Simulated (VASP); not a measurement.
# TiAl2: the relaxed cell at several levels

Aim: relax TiAl2 at several levels and hold each cell against experiment. The levels: LDA, PBEsol, r2SCAN and r2SCAN + rVV10. The start is a cell from a database of measured crystal structures.

Program: VASP 6.6.1. Level of theory: LDA; plane waves and PAW (Ti_sv, Al), in the first sound run; inputs show where later runs differ. Results are calculated unless marked as measured.

## Step 1: The starting structure

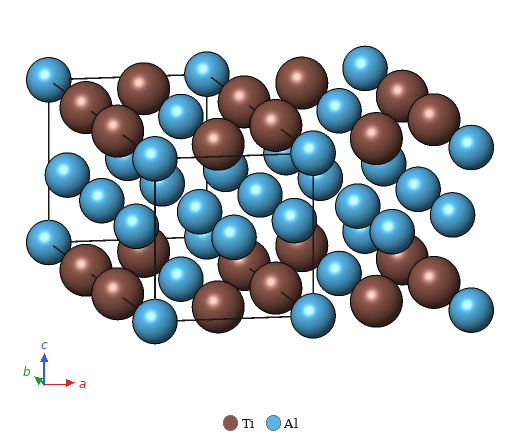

The cell as given, slightly off an axis (titanium brown, aluminium blue). 2×1×1 cells are drawn. This picture shows the conventional cell, with its axes. Some periodic images of atoms are drawn too.

As a file:

```xyz
6
Lattice="1.9795 -6.0472 0.0000 1.9795 6.0472 0.0000 0.0000 0.0000 4.0315" Properties=species:S:1:pos:R:3 pbc="T T T"
Ti    1.9795   -1.8021    0.0000
Ti    1.9795    1.8021    0.0000
Al    0.0000    0.0000    0.0000
Al    1.9795   -3.9186    2.0158
Al    1.9795    3.9186    2.0158
Al    1.9795    0.0000    2.0158
```

## Step 2: Relaxation with LDA

Properties are meant for the cell that this level of theory prefers, so cell and atoms are relaxed first (ISIF = 3) until forces and stress are small; EDIFFG sets the threshold. LDA, the lowest rung, knows the local density alone.

Input file INCAR:

```
SYSTEM = TiAl2
PREC = Accurate
ENCUT = 520
EDIFF = 1E-06
NELM = 100
ISMEAR = -1
SIGMA = 0.05
LREAL = .FALSE.
ALGO = Normal
GGA = CA
NBANDS = 24
LASPH = .TRUE.
LORBIT = 11
LWAVE = .FALSE.
LCHARG = .FALSE.
KPAR = 4
IBRION = 2
NSW = 60
ISIF = 3
EDIFFG = -0.01
```

Input file POSCAR:

```
TiAl2
1.0
    1.9795500000     -6.0472000000      0.0000000000
    1.9795500000      6.0472000000      0.0000000000
    0.0000000000      0.0000000000      4.0315000000
Ti Al
2 4
Direct
    0.6490000000      0.3510000000      0.0000000000
    0.3510000000      0.6490000000      0.0000000000
    0.0000000000      0.0000000000      0.0000000000
    0.8240000000      0.1760000000      0.5000000000
    0.1760000000      0.8240000000      0.5000000000
    0.5000000000      0.5000000000      0.5000000000
```

Input file KPOINTS:

```
Automatic mesh
0
Gamma
5 5 5
0 0 0
```

PAW data sets: Ti_sv and Al (PBE family, release 64).

On the command line:

```sh
$ mpirun -np 4 vasp_std
```

Output:

```text
[banner, memory and clock lines left out]
running    4 mpi-ranks, on    1 nodes
 distrk:  each k-point on    1 cores,    4 groups
 distr:  one band on    1 cores,    1 groups

 POSCAR found type information on POSCAR TiAl
 POSCAR found :  2 types and       6 ions
|                                                                             |
|               ----> ADVICE to this user running VASP <----                  |
|                                                                             |
|     You enforced a specific xc type in the INCAR file but a different       |
|     [... a line on the potential file left out ...]
|     I HOPE YOU KNOW WHAT YOU ARE DOING!                                     |
|                                                                             |

 LDA part: xc-table for (Slater(with rela. corr.)+CA(PZ))
 , standard interpolation
 POSCAR, INCAR and KPOINTS ok, starting setup
 FFT: planning ... GRIDC
 FFT: planning ... GRID_SOFT
 FFT: planning ... GRID
 WAVECAR not read
 entering main loop
       N       E                     dE             d eps       ncg     rms          rms(c)
DAV:   1     0.327370667105E+03    0.32737E+03   -0.16760E+04  1296   0.150E+03
DAV:   2    -0.920477176249E+00   -0.32829E+03   -0.32292E+03  1296   0.435E+02
DAV:   3    -0.370722077725E+02   -0.36152E+02   -0.35643E+02  2312   0.119E+02
DAV:   4    -0.402683784220E+02   -0.31962E+01   -0.31823E+01  1856   0.325E+01
DAV:   5    -0.404621292499E+02   -0.19375E+00   -0.19373E+00  1992   0.678E+00    0.154E+01
DAV:   6    -0.374442114265E+02    0.30179E+01   -0.48634E+01  1800   0.472E+01    0.689E+00
DAV:   7    -0.364979777818E+02    0.94623E+00   -0.12315E+01  1680   0.235E+01    0.351E+00
DAV:   8    -0.364018042129E+02    0.96174E-01   -0.12363E+00  1752   0.802E+00    0.116E+00
DAV:   9    -0.363830870716E+02    0.18717E-01   -0.21070E-01  1712   0.361E+00    0.388E-01
DAV:  10    -0.363836939659E+02   -0.60689E-03   -0.63766E-03  1720   0.628E-01    0.179E-01
DAV:  11    -0.363834555737E+02    0.23839E-03   -0.60158E-03  1944   0.490E-01    0.965E-02
DAV:  12    -0.363833911482E+02    0.64426E-04   -0.96324E-04  1776   0.225E-01    0.123E-02
DAV:  13    -0.363833855036E+02    0.56445E-05   -0.37157E-05  1736   0.582E-02    0.989E-03
DAV:  14    -0.363833851915E+02    0.31219E-06   -0.22381E-06  1368   0.137E-02
   1 F= -.36383385E+02 E0= -.36371032E+02  d E =-.363834E+02
 curvature:   0.00 expect dE= 0.000E+00 dE for cont linesearch  0.000E+00
 trial: gam= 0.00000 g(F)=  0.634E-01 g(S)=  0.266E+00 ort = 0.000E+00 (trialstep = 0.100E+01)
 search vector abs. value=  0.330E+00
 bond charge predicted
       N       E                     dE             d eps       ncg     rms          rms(c)
DAV:   1    -0.388005402192E+02   -0.24172E+01   -0.66788E+01  1584   0.114E+02    0.128E+01
DAV:   2    -0.369892755434E+02    0.18113E+01   -0.26188E+01  1696   0.442E+01    0.453E+00
DAV:   3    -0.365247200806E+02    0.46456E+00   -0.46409E+00  1848   0.151E+01    0.234E+00
DAV:   4    -0.364737812449E+02    0.50939E-01   -0.84648E-01  1960   0.691E+00    0.116E+00
DAV:   5    -0.364885468697E+02   -0.14766E-01   -0.91831E-02  1792   0.256E+00    0.421E-01
DAV:   6    -0.365035786512E+02   -0.15032E-01   -0.15956E-02  2248   0.751E-01    0.398E-01
DAV:   7    -0.365120904728E+02   -0.85118E-02   -0.18998E-02  1840   0.762E-01    0.371E-02
DAV:   8    -0.365127424203E+02   -0.65195E-03   -0.42741E-03  2000   0.321E-01    0.820E-02
DAV:   9    -0.365128448388E+02   -0.10242E-03   -0.53291E-04  1680   0.176E-01    0.167E-02
DAV:  10    -0.365128483712E+02   -0.35324E-05   -0.38849E-05  1640   0.432E-02    0.418E-03
DAV:  11    -0.365128484606E+02   -0.89432E-07   -0.11446E-06  1256   0.102E-02
   2 F= -.36512848E+02 E0= -.36501309E+02  d E =-.129463E+00
[... from here on, the cycles between the ionic steps are left out ...]
   3 F= -.36521621E+02 E0= -.36510126E+02  d E =-.138236E+00
   4 F= -.36555749E+02 E0= -.36543281E+02  d E =-.341275E-01
   5 F= -.36558593E+02 E0= -.36545714E+02  d E =-.369719E-01
   6 F= -.36561995E+02 E0= -.36549082E+02  d E =-.340184E-02
   7 F= -.36562612E+02 E0= -.36549675E+02  d E =-.401943E-02
   8 F= -.36563056E+02 E0= -.36550071E+02  d E =-.443979E-03
   9 F= -.36563239E+02 E0= -.36550269E+02  d E =-.626122E-03
 curvature:  -0.57 expect dE=-0.958E-04 dE for cont linesearch -0.154E-06
 trial: gam= 0.03945 g(F)=  0.368E-04 g(S)=  0.132E-03 ort =-0.252E-04 (trialstep = 0.110E+01)
 search vector abs. value=  0.171E-03
 bond charge predicted
       N       E                     dE             d eps       ncg     rms          rms(c)
DAV:   1    -0.365633524359E+02   -0.11390E-03   -0.17234E-02  1624   0.212E+00    0.999E-02
DAV:   2    -0.365634182619E+02   -0.65826E-04   -0.25894E-03  1296   0.412E-01    0.566E-02
DAV:   3    -0.365633527202E+02    0.65542E-04   -0.19026E-04  1848   0.115E-01    0.121E-02
DAV:   4    -0.365633510928E+02    0.16274E-05   -0.24597E-05  1624   0.385E-02    0.579E-03
DAV:   5    -0.365633508135E+02    0.27939E-06   -0.43256E-06  1304   0.178E-02
  10 F= -.36563351E+02 E0= -.36550338E+02  d E =-.112257E-03
 trial-energy change:   -0.000112  1 .order   -0.000117   -0.000185   -0.000049
 step:   1.7028(harm=  1.4989)  dis= 0.00159  next Energy=   -36.563363 (dE=-0.125E-03)
 reached required accuracy - stopping structural energy minimisation
```

The job ended after 2.6 min (4 MPI ranks of AMD EPYC 7R43, shared host; peak memory 0.88 GiB; 10 min of CPU time).

Lines that name or quote the potential files are left out of all logs, and their timing lines are given in words.

From OUTCAR (step 2):

```text
ion  position               nearest neighbor table
   1  0.649  0.351  0.000-   3 2.68   3 2.68   6 2.70   6 2.70   5 2.84   5 2.84   5 2.84   5 2.84
                             4 2.92   4 2.92
   2  0.351  0.649  0.000-   3 2.68   3 2.68   6 2.70   6 2.70   4 2.84   4 2.84   4 2.84   4 2.84
                             5 2.92   5 2.92
   3  0.000  0.000  0.000-   1 2.68   2 2.68   1 2.68   2 2.68   6 2.83   6 2.83   6 2.83   6 2.83
                             4 2.93   4 2.93   5 2.93   5 2.93
   4  0.824  0.176  0.500-   5 2.67   5 2.67   2 2.84   2 2.84   2 2.84   2 2.84   6 2.91   6 2.91
                             1 2.92   1 2.92   3 2.93   3 2.93
   5  0.176  0.824  0.500-   4 2.67   4 2.67   1 2.84   1 2.84   1 2.84   1 2.84   6 2.91   6 2.91
                             2 2.92   2 2.92   3 2.93   3 2.93
   6  0.500  0.500  0.500-   1 2.70   2 2.70   1 2.70   2 2.70   3 2.83   3 2.83   3 2.83   3 2.83
                             5 2.91   4 2.91   5 2.91   4 2.91

  LATTYP: Found a base centered orthorhombic cell.
 ALAT       =     3.9591000000
 B/A-ratio  =     3.0548356950
 C/A-ratio  =     1.0182869844

 Subroutine GETGRP returns: Found  8 space group operations
 (whereof  8 operations were pure point group operations)

The static configuration has the point symmetry D_2h.

 Found     27 irreducible k-points:

   k-points           NKPTS =     27   k-points in BZ     NKDIM =     27   number of bands    NBANDS=     24

   dimension x,y,z NGX =    48 NGY =   48 NGZ =   30
   dimension x,y,z NGXF=    96 NGYF=   96 NGZF=   60

   ENCUT  =  520.0 eV  38.22 Ry    6.18 a.u.  11.83 11.83  7.50*2*pi/ulx,y,z

   NELECT =      36.0000    total number of electrons

 k-points in reciprocal lattice and weights: Automatic mesh
   0.00000000  0.00000000  0.00000000       0.008
   0.20000000  0.00000000  0.00000000       0.032
   0.40000000  0.00000000  0.00000000       0.032
   0.20000000  0.20000000  0.00000000       0.016
   0.40000000  0.20000000  0.00000000       0.032
  -0.40000000  0.20000000  0.00000000       0.032
  -0.20000000  0.20000000  0.00000000       0.016
   0.40000000  0.40000000  0.00000000       0.016
  -0.40000000  0.40000000  0.00000000       0.016
[...]
0.40000000  0.40000000  0.40000000       0.032
  -0.40000000  0.40000000  0.40000000       0.032

 average (electrostatic) potential at core
       1 -71.2072       2 -71.2072       3 -70.5167       4 -70.4092       5 -70.4092
       6 -70.5265

 E-fermi :   8.7414

 k-point     1 :       0.0000    0.0000    0.0000
  band No.  band energies     occupation
    ...
     14       6.9511      2.00000
     15       7.1039      2.00000
     16       8.0588      2.00000
     17       8.1898      1.99997
     18       8.2307      1.99993
     19       9.0980      0.00160
     20       9.3255      0.00002
     21       9.6348      0.00000
     22       9.7451      0.00000
     23       9.8016      0.00000
    ...

 k-point     2 :       0.2000    0.0000    0.0000
  band No.  band energies     occupation
    ...
     14       7.0785      2.00000
     15       7.0927      2.00000
     16       7.7117      2.00000
     17       8.1091      1.99999
     18       8.3617      1.99899
     19       9.1042      0.00141
     20       9.6314      0.00000
     21       9.8367      0.00000
     22      10.3963      0.00000
     23      10.5060      0.00000
    ...

 k-point     3 :       0.4000    0.0000    0.0000
  band No.  band energies     occupation
    ...
     14       7.0976      2.00000
     15       7.1714      2.00000
     16       7.4742      2.00000
     17       7.7239      2.00000
     18       8.3235      1.99953
     19       9.6857      0.00000
     20       9.7028      0.00000
     21      10.0616      0.00000
     22      10.4213      0.00000
     23      10.4734      0.00000
    ...

  Total       -0.0187394      0.0148289     -0.0254258     -0.0000000      0.0000000      0.0000000
  in kB       -0.3292837      0.2605692     -0.4467759     -0.0000000      0.0000000      0.0000000
  external PRESSURE =      -0.1718301 kB  Pullay stress =       0.0000000 kB

  energy-cutoff  :      520.00
  volume of cell :       91.18
      direct lattice vectors                 reciprocal lattice vectors
     1.938568828 -5.978941616  0.000000000     0.257922233 -0.083626841  0.000000000
     1.938568828  5.978941616  0.000000000     0.257922233  0.083626841  0.000000000
     0.000000000  0.000000000  3.933321959     0.000000000  0.000000000  0.254238023

 POSITION                                       TOTAL-FORCE (eV/Angst)
 -----------------------------------------------------------------------------------
      1.93857     -1.86783      0.00000         0.000000     -0.004840      0.000000
      1.93857      1.86783      0.00000         0.000000      0.004840      0.000000
      1.93857     -5.97894      3.93332         0.000000      0.000000      0.000000
      1.93857     -3.90737      1.96666         0.000000     -0.003916      0.000000
      1.93857      3.90737      1.96666         0.000000      0.003916      0.000000
      1.93857      0.00000      1.96666         0.000000     -0.000000      0.000000
 -----------------------------------------------------------------------------------
    total drift:                               -0.000000     -0.000000      0.000000

  FREE ENERGIE OF THE ION-ELECTRON SYSTEM (eV)
  ---------------------------------------------------
  free  energy   TOTEN  =       -36.5633508135 eV

  energy  without entropy=      -36.5373246396  energy(sigma->0) =      -36.55033773

 reached required accuracy - stopping structural energy minimisation

 total charge
# of ion       s       p       d       tot
------------------------------------------
    1        2.185   6.125   2.068  10.378
    2        2.185   6.125   2.068  10.378
    3        0.421   0.419   0.000   0.840
    4        0.409   0.423   0.000   0.832
    5        0.409   0.423   0.000   0.832
    6        0.418   0.424   0.000   0.841
--------------------------------------------------
tot          6.027  13.938   4.135  24.101

[... 3 further parts left out ...]
```

CONTCAR:

```
TiAl2
   1.00000000000000
     1.9385688277753319   -5.9789416162503271    0.0000000000000000
     1.9385688277753319    5.9789416162503271    0.0000000000000000
     0.0000000000000000    0.0000000000000000    3.9333219589575519
  Ti              Al
     2     4
Direct
     0.6562011078697698    0.3437988921302302    0.0000000000000000
     0.3437988921302302    0.6562011078697698    0.0000000000000000
     1.0000000000000000    0.0000000000000000    1.0000000000000000
     0.8267610509082907    0.1732389490917093    0.5000000000000000
     0.1732389490917093    0.8267610509082907    0.5000000000000000
     0.5000000000000000    0.5000000000000000    0.5000000000000000
```

The k-mesh is coarse for a metal. The PAW data sets were made with PBE, though LDA sets exist; this is a small mismatch. The run keeps the 8 symmetry operations of its start, so it cannot find a distortion of lower symmetry.

Relaxation path:

| step | energy less that of the first step (eV) | largest force (eV/Å) | pressure (GPa) | volume (Å³) |
| --- | --- | --- | --- | --- |
| 1 | 0.0000 | 0.8015 | -5.35 | 96.52 |
| 2 | -0.1295 | 0.5549 | 3.19 | 89.21 |
| 3 | -0.1382 | 0.6186 | 1.29 | 90.58 |
| 4 | -0.1724 | 0.1784 | 0.45 | 90.96 |
| 5 | -0.1752 | 0.1177 | 0.19 | 91.10 |
| 6 | -0.1786 | 0.0643 | -0.18 | 91.36 |
| 7 | -0.1792 | 0.0258 | -0.44 | 91.54 |
| 8 | -0.1797 | 0.0177 | 0.22 | 91.01 |
| 9 | -0.1799 | 0.0178 | 0.00 | 91.20 |
| 10 | -0.1800 | 0.0048 | -0.02 | 91.18 |

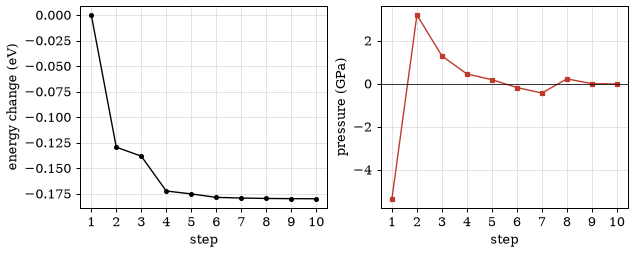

Energy and pressure along the relaxation.

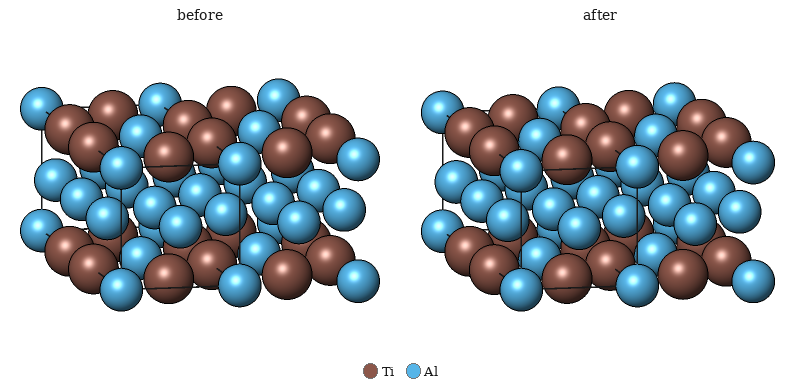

The structure before and after the relaxation, drawn at the same scale.

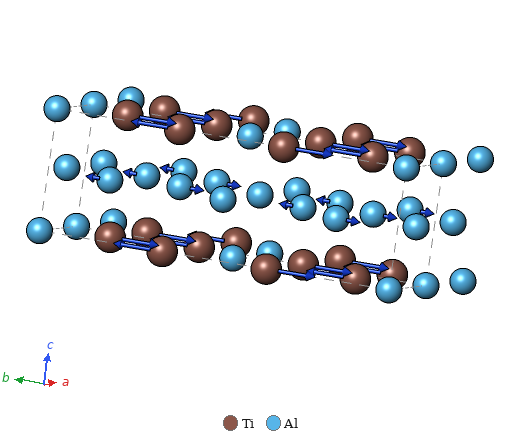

Displacements in the relaxation, exaggerated, measured against the changing cell; the longest in the cell stands for 0.09 Å. 2×1×1 conventional cells are drawn. Some periodic images of atoms are drawn too.

| conventional cell, symmetrised | before | after | change |
| --- | --- | --- | --- |
| a (Å) | 3.959 | 3.877 | -2.1 % |
| b (Å) | 12.094 | 11.958 | -1.1 % |
| c (Å) | 4.032 | 3.933 | -2.4 % |
| volume (Å³/atom) | 16.09 | 15.20 | -5.5 % |

The atoms that moved most (Å, as changes of fractional coordinates times the final cell):

| atom | dx | dy | dz | length |
| --- | --- | --- | --- | --- |
| Ti2 | 0.000 | 0.086 | 0.000 | 0.086 |
| Ti1 | 0.000 | -0.086 | 0.000 | 0.086 |
| Al5 | 0.000 | 0.033 | 0.000 | 0.033 |
| Al4 | 0.000 | -0.033 | 0.000 | 0.033 |

The relaxed structure:

```xyz
6
Lattice="1.9386 -5.9789 0.0000 1.9386 5.9789 0.0000 0.0000 0.0000 3.9333" Properties=species:S:1:pos:R:3 pbc="T T T"
Ti    1.9386   -1.8678    0.0000
Ti    1.9386    1.8678    0.0000
Al    0.0000    0.0000    0.0000
Al    1.9386   -3.9074    1.9667
Al    1.9386    3.9074    1.9667
Al    1.9386    0.0000    1.9667
```

Numbers from this step:

```yaml
electrons: 36
bands: 24
irreducible_k_points: 27
symmetry_operations: 8
free_energy_toten: -36.56 eV
energy_at_zero_smearing: -36.55 eV
fermi_energy: 8.741 eV
pressure: -0.01718 GPa
metallic: yes
scf_cycles_over_all_ionic_steps: 87
```

It ends with a largest force of 0.005 eV/Å and a pressure of -0.02 GPa. The volume lies -5.5 % from that of the database's start, which holds the thermal and zero-point expansion of its experiment. LDA is known to overbind. The conventional cell has a = 3.877, b = 11.958 and c = 3.933 Å.

[end of part 1 of 3]

[Lines on the potential files, build, host, timing and source positions are cut from VASP's logs without a mark.]

[Logs are printed without paths, hosts, clocks, repeated set-up lines and the standing remarks that a program may print on its own settings, such as how far it seeks lower states.]

[Hosts, paths, dates, database ids (printed as entryN), source tags and the programs' standing remarks are cut or masked in the printed files.]

[A measured line is paired with the nearest computed mode of its activity, which favours agreement.]

[In band tables of VASP the shares of atoms and orbitals are scaled to a sum of 1 inside the atoms' spheres.]
